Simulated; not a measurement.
# Y on the Sn site in SnO₂: how the atoms around it move

Y on the Sn site in SnO₂, a crystal with space group P4₂/mnm: charge state −1, in a supercell of 72 atoms. The atoms were relaxed with r²SCAN.

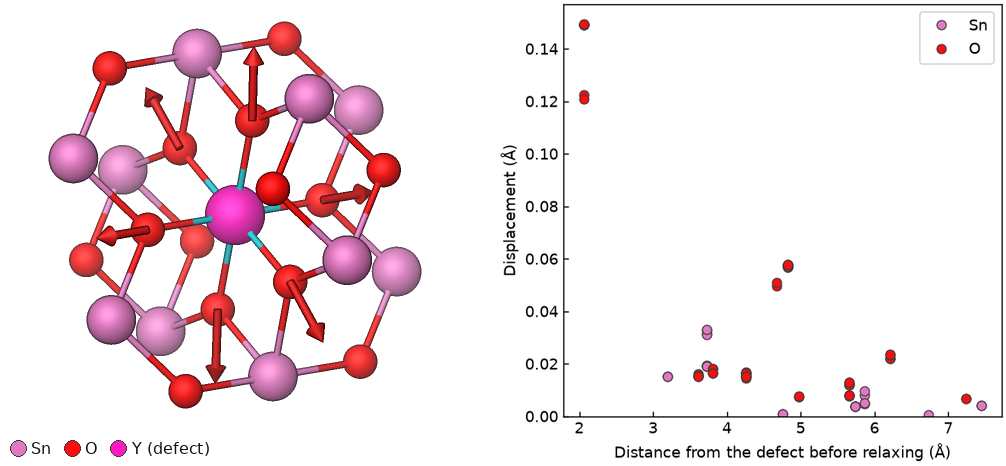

Left: the surroundings of the defect before relaxing, with arrows 10 times as long as the displacements. Right: how far each other atom moves.

The nearest neighbours of the Y atom are six O. Their distance from it grows from 2.06 to 2.20 Å on average. The largest displacement of another atom is 0.15 Å; beyond 4.8 Å, half the shortest distance between a defect and its periodic image, no atom moves by more than 0.06 Å.

Run time: 3 min on 4 threads of Arm Neoverse V1, shared host (relaxation of atoms, r2SCAN, YSn23O48, 72 atoms, charge -1, k-mesh 1×1×1, cutoff 500 eV).
